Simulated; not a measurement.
# Ionisation potential and electron affinity of Bi2Te2Se (layers cut from the bulk crystal), part 2 of 2

Wanted: ionisation potential and electron affinity of Bi2Te2Se (layers cut from the bulk crystal) from density functionals and G0W0.

Density functionals and G0W0, plane waves, PAW, Coulomb interaction cut off across the vacuum. Known limits of the many-body steps: not at the basis limit; coarse mesh for a sheet; no spin-orbit coupling.

So far. Step 5 (G0W0@PBE, 155 bands, 6×6×1 mesh): The gap on the mesh goes from 1.11 eV to 1.45 eV, a correction of +0.34 eV. Between the two edge states, bare exchange in place of the xc potential would open the gap by 4.40 eV, and correlation takes back 4.05 eV. The start differs from the 0.93 eV found before because this mesh misses an edge. Step 6 (G0W0@PBE, 368 bands, 6×6×1 mesh): Against the run with 6×6×1 mesh, 116 empty bands, screening to 19.5 eV, PAW set soft_1 files, the gap moves by +0.04 eV.

### Step 7. G0W0@PBE, 747 bands, 6×6×1 mesh

Level of this step: G0W0 on PBE, plane waves, PAW; PAW set soft_1.

Input file input.yaml:

```yaml
crystal:
  lattice:
    - [4.2708681807, 0.0, 0.0]
    - [-2.1354340904, 3.6986803407, 0.0]
    - [0.0, 0.0, 37.7]
  atoms:
    - { symbol: Te, position: [0.2195947973, 0.4391895927, 0.4036221036] }
    - { symbol: Bi, position: [0.5529281307, 0.1058562593, 0.4509186081] }
    - { symbol: Se, position: [0.886261464, 0.772522926, 0.5] }
    - { symbol: Bi, position: [0.2195947973, 0.4391895927, 0.5490813919] }
    - { symbol: Te, position: [0.5529281307, 0.1058562593, 0.5963778964] }
  periodic: [true, true, false]
kpoints:
  mp_grid: { grid: [6, 6, 1] }
hamiltonian:
  xc: pbe
  pseudopotentials: { kind: paw, paw: { folder: soft_1 } }
scf:
  occupations: { method: fixed }
  convergence: { dr2_threshold: 1.0e-10 }
gw:
  n_empty_bands: 708
  ecut_chi: 65.0
  qp_bands: [v2, c2]
  qp_kpoints: band_edges
  screening: { model: contour_deformation }
```

Started as:

```bash
dft run input.yaml --threads 4 --pin off --max-ram 17510MiB --backend cpu --events-out ev --progress --plain --runs-dir out
```

Numbers of over 12 decimals in the logs are rounded to 6 here.

What it wrote:

```text
[...]
Crystal: 5 atoms, lattice volume = 595.531 Å³
Basis set: ecut = 420 eV, 11639 PW (Γ)
Bands: 47, of which v1, the nominal top of the filled ones, is band 39 counted from 1 (38 counted from 0)
Symmetry: 12 space group operations
[...]
k-points: 7 of 36
[...]
1    41     -3.2190   -10.3989    -2.9327   -13.6101  0.7276    -2.9380    -2.9406  root
[...]
6    38     -5.8539   -15.5758     1.3379   -13.9827  0.7101    -6.1114    -6.1090  root
     6    39     -5.8539   -15.5758     1.3379   -13.9827  0.7101    -6.1114    -6.1090  root
     6    40     -3.5076    -9.1974    -2.9800   -12.4044  0.7332    -3.2789    -3.2806  root
     6    41     -2.4497    -9.8229    -3.3678   -13.4941  0.7154    -2.1426    -2.1463  root
[key lines of the parts left out:]
SCF converged after 11 iterations
Free energy (F): -44229.139119 eV
Fermi energy:    -5.555144 eV
```

Run time: 5.5 min. Hardware: 4 threads of Intel Xeon 6975P-C (Granite Rapids), shared host; peak memory 6.8 GiB; 21 min of CPU time.

Numbers from this step:

| Property | Result |
| --- | --- |
| bands summed | 747 |
| plane waves in the screening matrix | 703 |
| G0W0 gap on the mesh | 1.562 eV |
| k of the valence top | 0, 0.1667, 0 |
| k of the conduction bottom | 0, 0, 0 |
| starting gap on the mesh | 1.111 eV |
| least direct G0W0 gap on the computed points | 1.769 eV |

Against the run with 6×6×1 mesh, 329 empty bands, screening to 39 eV, PAW set soft_1 files, the gap moves by +0.07 eV.

### Step 8. G0W0@PBE, 1340 bands, 6×6×1 mesh

input.yaml: that of step 7 with these lines changed.

```diff
@@ -19,6 +19,5 @@
   occupations: { method: fixed }
-  convergence: { dr2_threshold: 1.0e-10 }
 gw:
-  n_empty_bands: 708
-  ecut_chi: 65.0
+  n_empty_bands: 1301
+  ecut_chi: 97.5
   qp_bands: [v2, c2]
```

What it wrote:

```text
[...]
Crystal: 5 atoms, lattice volume = 595.531 Å³
Basis set: ecut = 420 eV, 11639 PW (Γ)
Bands: 47, of which v1, the nominal top of the filled ones, is band 39 counted from 1 (38 counted from 0)
Symmetry: 12 space group operations
[...]
k-points: 7 of 36
[...]
1    41     -3.2191   -10.3989    -3.0936   -13.6101  0.7264    -3.1012    -3.1015  root
[...]
6    38     -5.8539   -15.5758     1.1741   -13.9827  0.7084    -6.2798    -6.2729  root
     6    39     -5.8539   -15.5758     1.1741   -13.9827  0.7084    -6.2798    -6.2729  root
     6    40     -3.5077    -9.1974    -3.1176   -12.4044  0.7322    -3.4180    -3.4182  root
     6    41     -2.4498    -9.8229    -3.5281   -13.4941  0.7139    -2.3060    -2.3067  root
[key lines of the parts left out:]
SCF converged after 9 iterations
Free energy (F): -44229.139119 eV
Fermi energy:    -5.555209 eV
```

Elapsed: 22 min, on 4 threads; peak memory 12 GiB; 85 min of CPU time.

This step gave:

| Item | Value |
| --- | --- |
| bands summed | 1340 |
| plane waves in the screening matrix | 1291 |
| G0W0 gap on the mesh | 1.594 eV |
| k of the valence top | 0, 0.1667, 0 |
| k of the conduction bottom | 0, 0, 0 |
| starting gap on the mesh | 1.111 eV |
| least direct G0W0 gap on the computed points | 1.796 eV |

Against the run with 6×6×1 mesh, 708 empty bands, screening to 65 eV, PAW set soft_1 files, the gap moves by +0.03 eV.

### Step 9. Edges on one scale

Energies in eV below the vacuum level of the top face. Times are wall times on 4 threads of Intel Xeon 6975P-C (Granite Rapids), shared host, good to a factor of about two.

| level | mesh | ionisation potential | electron affinity | difference | time |
| --- | --- | --- | --- | --- | --- |
| PBE | 6×6×1 | 5.38 | 4.44 | 0.93 | 5.7 s |
| HSE06 | 3×3×1 | 5.76 | 4.33 | 1.42 | 80 s |
| PBE0 | 3×3×1 | 5.99 | 4.03 | 1.96 | 77 s |
| G0W0@PBE, 155 bands | 6×6×1 | 5.24 | 3.79 | 1.45 | 42 s |
| G0W0@PBE, 368 bands | 6×6×1 | 5.53 | 4.04 | 1.49 | 93 s |
| G0W0@PBE, 747 bands | 6×6×1 | 5.78 | 4.22 | 1.56 | 5.5 min |
| G0W0@PBE, 1340 bands | 6×6×1 | 5.95 | 4.36 | 1.59 | 22 min |

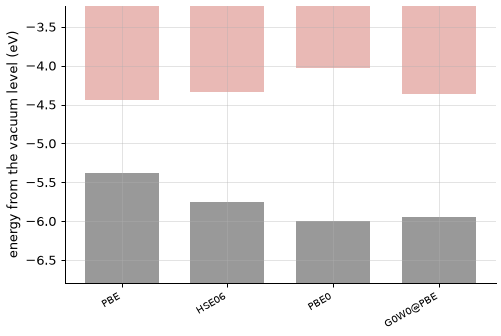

Valence (lower) and conduction (upper) bands against the vacuum level.

### Step 10. Summary of results

* PBE: IP 5.38 eV, EA 4.44 eV
* HSE06: IP 5.76 eV, EA 4.33 eV
* PBE0: IP 5.99 eV, EA 4.03 eV
* G0W0@PBE, 1340 bands (short of the band limit): IP 5.95 eV, EA 4.36 eV
* estimated G0W0 limit: IP 6.17 eV, EA 4.54 eV
* known limits: not at the basis limit; coarse mesh for a sheet; no spin-orbit coupling

From 155 to 1340 bands the ionisation potential grows by +0.71 eV while the gap changes by +0.14 eV. A line in one over the bands estimates limits of 6.17 eV and 4.54 eV; the pair below gives 6.02 eV for the first, so the estimate is still climbing and is likely low. The 6×6×1 mesh misses a band edge: over a band path and the mesh of a run apart the PBE gap is 0.93 eV, so the G0W0 gap over the zone may lie about 0.18 eV below its value on the mesh. Absolute G0W0 levels, the valence edge above all, usually converge more slowly with bands than the gap, and all values hold for this one mesh. Where an edge is built on 6p states of lead, bismuth or thallium, scalar-relativistic gaps usually stand too wide, by a few tenths to over one eV. The mesh in the plane is coarse for a sheet; gap and any exciton binding can still move on denser ones. The many-body steps are scalar-relativistic: spin-orbit coupling is not in them.

[Paths, hosts, dates, memory and timing lines, banners, echoed tables and standing remarks are left out of the program output.]

[Logs are printed without paths, hosts, clocks, repeated set-up lines and the standing remarks that a program may print on its own settings, such as how far it seeks lower states.]

[Runs of the session that timed out or met a known fault of the program may be left out.]

[Cells called generated may have been cut or substituted from an entry of the Crystallography Open Database or the Materials Project.]

[Hosts, paths, dates, database ids (printed as entryN), source tags and the programs' standing remarks are cut or masked in the printed files.]
